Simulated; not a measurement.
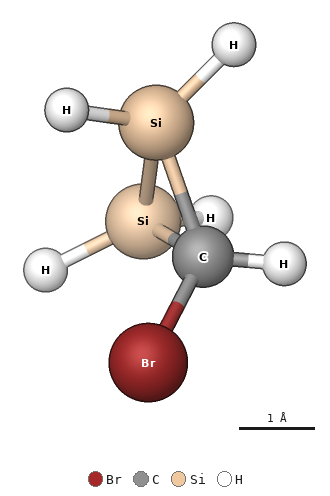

**Figure 1.** The input geometry (ball-and-stick view, seen at an oblique angle).

CH5BrSi2: molecular dynamics (part 1 of 3)

The run: molecular dynamics of CH5BrSi2, SMILES BrC1[SiH2][SiH2]1. Method and program: RKS PBE/6-31G*.

The geometry comes from this level: PBE0-D4/def2-TZVP.

**Input file**
```yaml
crystal:
  periodic: [false, false, false]
  atoms:
    - {symbol: Br, position_ang: [-0.809777, -0.653392, -2.347544]}
    - {symbol: C, position_ang: [-0.581459, 0.249848, -0.661365]}
    - {symbol: Si, position_ang: [1.151780, 0.584495, 0.040945]}
    - {symbol: Si, position_ang: [-0.440223, -0.729787, 0.960244]}
    - {symbol: H, position_ang: [-1.257723, 1.101428, -0.615233]}
    - {symbol: H, position_ang: [1.436353, 1.982468, 0.442560]}
    - {symbol: H, position_ang: [2.261549, -0.065502, -0.690006]}
    - {symbol: H, position_ang: [-0.319164, -2.195332, 0.799251]}
    - {symbol: H, position_ang: [-1.352736, -0.320525, 2.054050]}
basis:
  gaussian: {orbitals: "6-31G*"}
hamiltonian: {xc: {name: PBE}}
md: {timestep: 1 fs, n_steps: 50, ensemble: nvt_langevin, temperature: 700, initial_velocities: maxwell_boltzmann, friction: 0.01, seed: 505}
```

Machine: 4 threads of Arm Neoverse V1, 23 GiB of memory available, shared host.

Launched with:
```bash
dft run in.yaml --threads 4 --pin off --events-out ev --progress --plain --max-ram 10444MiB
```

**Output**
```
Functional definition: PBE
  name "PBE"
  cite "Perdew, Burke & Ernzerhof, Phys. Rev. Lett. 77, 3865 (1996) doi:10.1103/PhysRevLett.77.3865"
  parent pbe
  parameter kappa = 0.804
  parameter beta = 0.06672455060314922
  exchange = pbe_x(kappa = kappa, mu = beta*pi^2/3)
  correlation = pbe_c(beta = beta)
1149 factors; their error is unknown
mean field evaluation 1: about -86883.3778 eV, gradient 4.9e1 eV
mean field evaluation 2: about -86862.2219 eV, gradient 9.1e1 eV
mean field evaluation 4: about -86889.3481 eV, gradient 3.4e0 eV
mean field evaluation 8: about -86889.3792 eV, gradient 6.5e-2 eV
mean field evaluation 16: about -86889.2909 eV, gradient 8.5e-5 eV
mean field -86889.29089743 eV, -3193.1225448040 hartree, gradient 8.3e-6 eV, S^2 0.000000; 0 other end points of the search recorded, 0 dependent functions left out
the calculation of the forces begins
reference -86889.29093561 eV, -3193.1225462071 hartree; 37, 37 occupied and 61, 61 virtual orbitals, 1149 factors
md step     0: t =     0.00 fs  T =   622.2 K  F+E_penalty+E_count = -86889.29089743 eV  E_kin = 0.723856 eV  (28 SCF iters)
these checks for a lower state are left out or cut short: starts, cluster_reference, orbital_swaps, neighbouring_geometries, increment
1149 factors; their error is unknown
mean field -86889.28439794 eV, -3193.1223059521 hartree, gradient 2.5e-5 eV, S^2 0.000000; 0 other end points of the search recorded, 0 dependent functions left out
the calculation of the forces begins
reference -86889.28443604 eV, -3193.1223073520 hartree; 37, 37 occupied and 61, 61 virtual orbitals, 1149 factors
md step     1: t =     1.00 fs  T =   598.7 K  F+E_penalty+E_count = -86889.28439794 eV  E_kin = 0.696529 eV  (30 SCF iters)
[... from here on the SCF iterations and repeated set-up lines of each step are left out, up to the last step ...]
md step     2: t =     2.00 fs  T =   533.5 K  F+E_penalty+E_count = -86889.23762733 eV  E_kin = 0.620589 eV  (30 SCF iters)
md step     3: t =     3.00 fs  T =   496.1 K  F+E_penalty+E_count = -86889.17737260 eV  E_kin = 0.577114 eV  (31 SCF iters)
md step     4: t =     4.00 fs  T =   388.4 K  F+E_penalty+E_count = -86889.13774481 eV  E_kin = 0.451854 eV  (31 SCF iters)
md step     5: t =     5.00 fs  T =   366.8 K  F+E_penalty+E_count = -86889.12016744 eV  E_kin = 0.426679 eV  (30 SCF iters)
md step     6: t =     6.00 fs  T =   351.8 K  F+E_penalty+E_count = -86889.10768643 eV  E_kin = 0.409242 eV  (30 SCF iters)
md step     7: t =     7.00 fs  T =   313.1 K  F+E_penalty+E_count = -86889.08924182 eV  E_kin = 0.364278 eV  (30 SCF iters)
md step     8: t =     8.00 fs  T =   298.0 K  F+E_penalty+E_count = -86889.05489667 eV  E_kin = 0.346641 eV  (30 SCF iters)
md step     9: t =     9.00 fs  T =   309.1 K  F+E_penalty+E_count = -86889.01246250 eV  E_kin = 0.359610 eV  (31 SCF iters)
md step    10: t =    10.00 fs  T =   245.6 K  F+E_penalty+E_count = -86888.97787908 eV  E_kin = 0.285716 eV  (30 SCF iters)
md step    11: t =    11.00 fs  T =   234.7 K  F+E_penalty+E_count = -86888.96630058 eV  E_kin = 0.273029 eV  (30 SCF iters)
md step    12: t =    12.00 fs  T =   224.1 K  F+E_penalty+E_count = -86888.96895787 eV  E_kin = 0.260677 eV  (30 SCF iters)
md step    13: t =    13.00 fs  T =   255.6 K  F+E_penalty+E_count = -86888.97216311 eV  E_kin = 0.297363 eV  (30 SCF iters)
md step    14: t =    14.00 fs  T =   303.6 K  F+E_penalty+E_count = -86888.97311293 eV  E_kin = 0.353181 eV  (31 SCF iters)
md step    15: t =    15.00 fs  T =   348.3 K  F+E_penalty+E_count = -86888.97411857 eV  E_kin = 0.405224 eV  (30 SCF iters)
md step    16: t =    16.00 fs  T =   323.2 K  F+E_penalty+E_count = -86888.97242309 eV  E_kin = 0.376014 eV  (31 SCF iters)
md step    17: t =    17.00 fs  T =   306.3 K  F+E_penalty+E_count = -86888.96949659 eV  E_kin = 0.356381 eV  (31 SCF iters)
md step    18: t =    18.00 fs  T =   309.1 K  F+E_penalty+E_count = -86888.97141392 eV  E_kin = 0.359579 eV  (29 SCF iters)
md step    19: t =    19.00 fs  T =   346.0 K  F+E_penalty+E_count = -86888.97554991 eV  E_kin = 0.402473 eV  (30 SCF iters)
md step    20: t =    20.00 fs  T =   370.0 K  F+E_penalty+E_count = -86888.99093493 eV  E_kin = 0.430439 eV  (31 SCF iters)
md step    21: t =    21.00 fs  T =   431.8 K  F+E_penalty+E_count = -86889.01326543 eV  E_kin = 0.502374 eV  (31 SCF iters)
md step    22: t =    22.00 fs  T =   432.2 K  F+E_penalty+E_count = -86889.02601170 eV  E_kin = 0.502789 eV  (31 SCF iters)
md step    23: t =    23.00 fs  T =   416.8 K  F+E_penalty+E_count = -86889.02151007 eV  E_kin = 0.484936 eV  (31 SCF iters)
md step    24: t =    24.00 fs  T =   338.3 K  F+E_penalty+E_count = -86889.01501558 eV  E_kin = 0.393611 eV  (31 SCF iters)
md step    25: t =    25.00 fs  T =   312.4 K  F+E_penalty+E_count = -86889.01376495 eV  E_kin = 0.363428 eV  (30 SCF iters)
md step    26: t =    26.00 fs  T =   365.1 K  F+E_penalty+E_count = -86889.02298140 eV  E_kin = 0.424732 eV  (31 SCF iters)
md step    27: t =    27.00 fs  T =   360.1 K  F+E_penalty+E_count = -86889.04305283 eV  E_kin = 0.418877 eV  (31 SCF iters)
md step    28: t =    28.00 fs  T =   407.5 K  F+E_penalty+E_count = -86889.05976153 eV  E_kin = 0.474078 eV  (30 SCF iters)
md step    29: t =    29.00 fs  T =   408.4 K  F+E_penalty+E_count = -86889.04539351 eV  E_kin = 0.475051 eV  (30 SCF iters)
md step    30: t =    30.00 fs  T =   370.9 K  F+E_penalty+E_count = -86888.99772847 eV  E_kin = 0.431442 eV  (30 SCF iters)
md step    31: t =    31.00 fs  T =   338.6 K  F+E_penalty+E_count = -86888.95662552 eV  E_kin = 0.393961 eV  (30 SCF iters)
md step    32: t =    32.00 fs  T =   362.4 K  F+E_penalty+E_count = -86888.95256302 eV  E_kin = 0.421550 eV  (30 SCF iters)
md step    33: t =    33.00 fs  T =   397.3 K  F+E_penalty+E_count = -86888.96448146 eV  E_kin = 0.462144 eV  (29 SCF iters)
md step    34: t =    34.00 fs  T =   409.8 K  F+E_penalty+E_count = -86888.96150917 eV  E_kin = 0.476733 eV  (31 SCF iters)
md step    35: t =    35.00 fs  T =   399.2 K  F+E_penalty+E_count = -86888.93493562 eV  E_kin = 0.464373 eV  (30 SCF iters)
md step    36: t =    36.00 fs  T =   368.9 K  F+E_penalty+E_count = -86888.90029357 eV  E_kin = 0.429155 eV  (30 SCF iters)
md step    37: t =    37.00 fs  T =   362.8 K  F+E_penalty+E_count = -86888.87428912 eV  E_kin = 0.422114 eV  (31 SCF iters)
md step    38: t =    38.00 fs  T =   341.4 K  F+E_penalty+E_count = -86888.87502063 eV  E_kin = 0.397203 eV  (29 SCF iters)
md step    39: t =    39.00 fs  T =   306.4 K  F+E_penalty+E_count = -86888.88868556 eV  E_kin = 0.356425 eV  (31 SCF iters)
md step    40: t =    40.00 fs  T =   309.0 K  F+E_penalty+E_count = -86888.88981399 eV  E_kin = 0.359483 eV  (31 SCF iters)
md step    41: t =    41.00 fs  T =   301.2 K  F+E_penalty+E_count = -86888.89386819 eV  E_kin = 0.350452 eV  (31 SCF iters)
md step    42: t =    42.00 fs  T =   288.9 K  F+E_penalty+E_count = -86888.92793111 eV  E_kin = 0.336099 eV  (31 SCF iters)
md step    43: t =    43.00 fs  T =   354.0 K  F+E_penalty+E_count = -86888.97755315 eV  E_kin = 0.411847 eV  (31 SCF iters)
md step    44: t =    44.00 fs  T =   356.6 K  F+E_penalty+E_count = -86889.00679454 eV  E_kin = 0.414800 eV  (31 SCF iters)
md step    45: t =    45.00 fs  T =   353.5 K  F+E_penalty+E_count = -86889.00975042 eV  E_kin = 0.411280 eV  (31 SCF iters)
md step    46: t =    46.00 fs  T =   348.5 K  F+E_penalty+E_count = -86889.00506849 eV  E_kin = 0.405382 eV  (31 SCF iters)
md step    47: t =    47.00 fs  T =   378.2 K  F+E_penalty+E_count = -86889.01516277 eV  E_kin = 0.439957 eV  (31 SCF iters)
md step    48: t =    48.00 fs  T =   415.8 K  F+E_penalty+E_count = -86889.04982738 eV  E_kin = 0.483739 eV  (31 SCF iters)
md step    49: t =    49.00 fs  T =   458.0 K  F+E_penalty+E_count = -86889.08196722 eV  E_kin = 0.532776 eV  (31 SCF iters)
these checks for a lower state are left out or cut short: starts, cluster_reference, orbital_swaps, neighbouring_geometries, increment
1149 factors; their error is unknown
mean field -86889.07576597 eV, -3193.1146388685 hartree, gradient 1.0e-5 eV, S^2 0.000000; 0 other end points of the search recorded, 0 dependent functions left out
the calculation of the forces begins
reference -86889.07580490 eV, -3193.1146402992 hartree; 37, 37 occupied and 61, 61 virtual orbitals, 1149 factors
1149 factors; their error is unknown
mean field evaluation 416: about -86889.1650 eV, gradient 9.0e-2 eV
mean field -86889.07576597 eV, -3193.1146388685 hartree, gradient 1.1e-5 eV, S^2 0.000000; 1 other end points of the search recorded, 0 dependent functions left out
the calculation of the forces begins
reference -86889.07580490 eV, -3193.1146402992 hartree; 37, 37 occupied and 61, 61 virtual orbitals, 1149 factors
md step    50: t =    50.00 fs  T =   431.6 K  F+E_penalty+E_count = -86889.07576597 eV  E_kin = 0.502140 eV  (30 SCF iters)
```

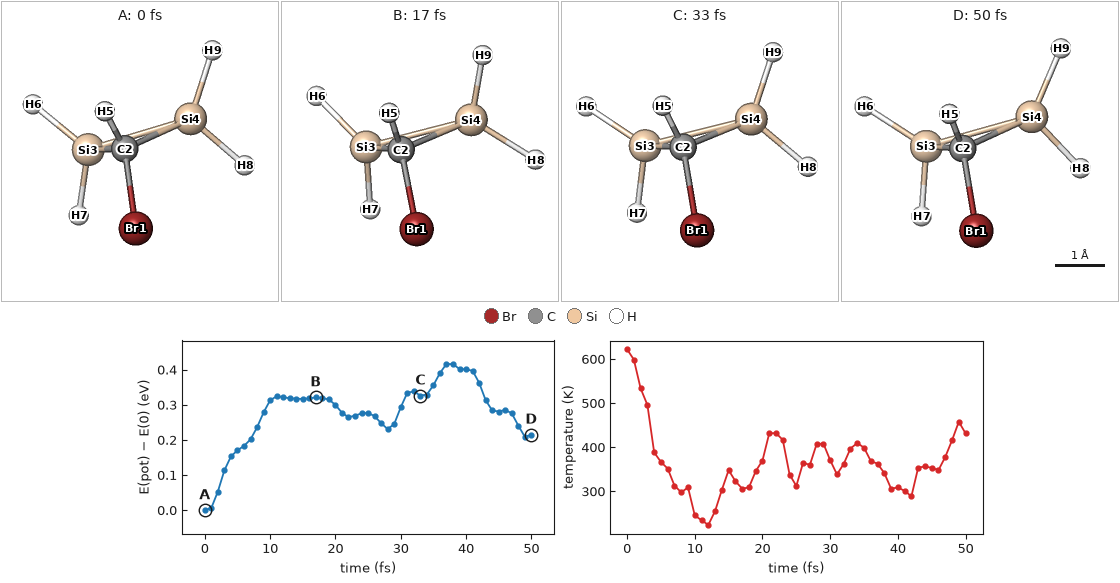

**Figure 2.** Frames of the molecular dynamics (ball-and-stick, seen at a tilt) above the curves, on which the letters mark them. The trajectory kept here has 51 frames over 50 fs. The temperature starts at 622 K, ranges from 224 to 622 K and averages 366 K over the second half. The potential energy ends 0.215 eV above its first value. After an unweighted best fit of the last frame on the first, the root-mean-square displacement is 0.13 Å.

```
Total energy: -86889.07580490 eV, -3193.1146402992 hartree
Atom 0 at    -0.827995    -0.798372    -2.460862 Å, force     0.333303     0.187768     0.575531 eV/Å
Atom 1 at    -0.627102     0.216356    -0.722804 Å, force    -0.457438    -0.491503     0.245362 eV/Å
Atom 2 at     1.110524     0.691327     0.106958 Å, force    -1.406546    -0.025371    -0.531315 eV/Å
Atom 3 at    -0.501019    -0.756718     0.974145 Å, force     0.125812     0.545786    -0.440038 eV/Å
Atom 4 at    -1.498268     0.892783    -0.791058 Å, force     0.484633     0.289521     0.332733 eV/Å
Atom 5 at     1.282226     2.183273     0.269461 Å, force     0.120134    -0.249898     0.105609 eV/Å
Atom 6 at     2.085331    -0.005646    -0.753619 Å, force     0.523190    -0.049558     0.008529 eV/Å
Atom 7 at    -0.144499    -2.180176     0.773187 Å, force     0.090934    -0.253190     0.104643 eV/Å
Atom 8 at    -1.422036    -0.521455     2.163323 Å, force     0.185978     0.046445    -0.401054 eV/Å
Dipole moment:     0.056524     0.183555     0.476401 e Å
```

**Trajectory as extended XYZ (Å, eV, eV/Å), 51 frames, from step=0 to step=50**
```
9
Properties=species:S:1:pos:R:3:forces:R:3 step=0 time_fs=0.0 energy=-86889.29090 temperature=622.2
Br   -0.8098   -0.6534   -2.3475   -0.0920  -0.2661  -0.5398
C    -0.5815    0.2498   -0.6614   -0.0449   0.0610   0.0093
Si    1.1518    0.5845    0.0409    0.2746   0.1037   0.0741
Si   -0.4402   -0.7298    0.9602   -0.0410  -0.1558   0.2569
H    -1.2577    1.1014   -0.6152   -0.2338   0.3053   0.0310
H     1.4364    1.9825    0.4426    0.0600   0.2610   0.0882
H     2.2615   -0.0655   -0.6900    0.2055  -0.1225  -0.1178
H    -0.3192   -2.1953    0.7993    0.0354  -0.2636  -0.0185
H    -1.3527   -0.3205    2.0541   -0.1637   0.0770   0.2165
9
Properties=species:S:1:pos:R:3:forces:R:3 step=1 time_fs=1.0 energy=-86889.28440 temperature=598.7
Br   -0.8104   -0.6540   -2.3488   -0.1090  -0.2553  -0.6492
C    -0.5797    0.2527   -0.6762   -0.2006   0.3462   0.4304
Si    1.1495    0.5872    0.0498    0.4517   0.3426  -0.0082
Si   -0.4364   -0.7316    0.9585    0.0325  -0.7472  -0.0618
H    -1.2792    1.1016   -0.5874    0.0751  -0.0614  -0.1103
H     1.4538    1.9968    0.4690   -0.0124  -0.0618  -0.0099
H     2.2759   -0.0799   -0.6635    0.0439  -0.0226  -0.0332
H    -0.3365   -2.2339    0.8093    0.0229   0.3159   0.0334
H    -1.3721   -0.3122    2.0109   -0.3042   0.1436   0.4088
9
Properties=species:S:1:pos:R:3:forces:R:3 step=2 time_fs=2.0 energy=-86889.23763 temperature=533.5
Br   -0.8110   -0.6545   -2.3502   -0.1295  -0.2352  -0.7408
C    -0.5783    0.2562   -0.6897   -0.3236   0.5753   0.8501
Si    1.1481    0.5898    0.0577    0.5914   0.5276  -0.0650
Si   -0.4333   -0.7343    0.9573    0.0442  -1.1668  -0.2772
H    -1.2994    1.1011   -0.5569    0.3586  -0.3766  -0.2815
H     1.4722    2.0087    0.4965   -0.0803  -0.3341  -0.1025
H     2.2902   -0.0955   -0.6359   -0.1064   0.0715   0.0335
H    -0.3523   -2.2688    0.8170    0.0256   0.7644   0.0698
H    -1.3962   -0.3029    1.9706   -0.3799   0.1738   0.5138
9
Properties=species:S:1:pos:R:3:forces:R:3 step=3 time_fs=3.0 energy=-86889.17737 temperature=496.1
Br   -0.8111   -0.6547   -2.3516   -0.1493  -0.2137  -0.8203
C    -0.5770    0.2610   -0.7018   -0.3653   0.6782   1.2428
Si    1.1473    0.5927    0.0651    0.6463   0.6304  -0.0965
Si   -0.4304   -0.7375    0.9564   -0.0497  -1.3569  -0.3570
H    -1.3179    1.0957   -0.5266    0.5572  -0.5640  -0.4540
H     1.4887    2.0152    0.5236   -0.1257  -0.5077  -0.1723
H     2.3000   -0.1128   -0.6063   -0.2058   0.1433   0.0630
H    -0.3691   -2.2943    0.8242    0.0434   1.0369   0.0886
H    -1.4255   -0.2904    1.9338   -0.3512   0.1536   0.5058
9
Properties=species:S:1:pos:R:3:forces:R:3 step=4 time_fs=4.0 energy=-86889.13774 temperature=388.4
Br   -0.8114   -0.6547   -2.3531   -0.1615  -0.1986  -0.8847
C    -0.5764    0.2668   -0.7123   -0.2951   0.6192   1.5483
Si    1.1472    0.5950    0.0718    0.5710   0.6922  -0.0909
Si   -0.4275   -0.7415    0.9551   -0.3125  -1.2745  -0.2474
H    -1.3338    1.0839   -0.5037    0.6377  -0.5887  -0.5759
H     1.5003    2.0155    0.5467   -0.1433  -0.5806  -0.2087
H     2.3037   -0.1283   -0.5733   -0.2095   0.1601   0.0301
H    -0.3861   -2.3054    0.8341    0.0731   1.1049   0.0792
H    -1.4603   -0.2772    1.9059   -0.1598   0.0659   0.3499
9
Properties=species:S:1:pos:R:3:forces:R:3 step=5 time_fs=5.0 energy=-86889.12017 temperature=366.8
Br   -0.8121   -0.6547   -2.3551   -0.1639  -0.1792  -0.9148
C    -0.5772    0.2733   -0.7202   -0.0852   0.3787   1.7273
Si    1.1481    0.5968    0.0777    0.3387   0.7479  -0.0303
Si   -0.4255   -0.7464    0.9538   -0.6605  -0.9908  -0.0378
H    -1.3458    1.0655   -0.4881    0.5662  -0.4372  -0.6267
H     1.5047    2.0117    0.5671   -0.1358  -0.5826  -0.2196
H     2.3014   -0.1378   -0.5385   -0.0998   0.1053  -0.0672
H    -0.4044   -2.3053    0.8472    0.1062   1.0212   0.0500
H    -1.4969   -0.2628    1.8876    0.1341  -0.0634   0.1192
9
Properties=species:S:1:pos:R:3:forces:R:3 step=6 time_fs=6.0 energy=-86889.10769 temperature=351.8
Br   -0.8127   -0.6549   -2.3568   -0.1593  -0.1566  -0.9199
C    -0.5791    0.2803   -0.7257    0.3062  -0.0522   1.7777
Si    1.1493    0.5993    0.0832    0.0658   0.7316   0.0277
Si   -0.4248   -0.7520    0.9531   -0.9633  -0.5646   0.1552
H    -1.3524    1.0418   -0.4795    0.3025  -0.0983  -0.5920
H     1.5029    2.0064    0.5855   -0.1067  -0.5374  -0.2131
H     2.2990   -0.1490   -0.5024    0.0095   0.0577  -0.1626
H    -0.4246   -2.2955    0.8630    0.1405   0.7980   0.0053
H    -1.5301   -0.2501    1.8740    0.4047  -0.1782  -0.0782
```

Run time: the run behind this (9 atoms in its input) needed 60 s of wall time on 4 threads of Arm Neoverse V1. The machine was shared, and the program was a development build.
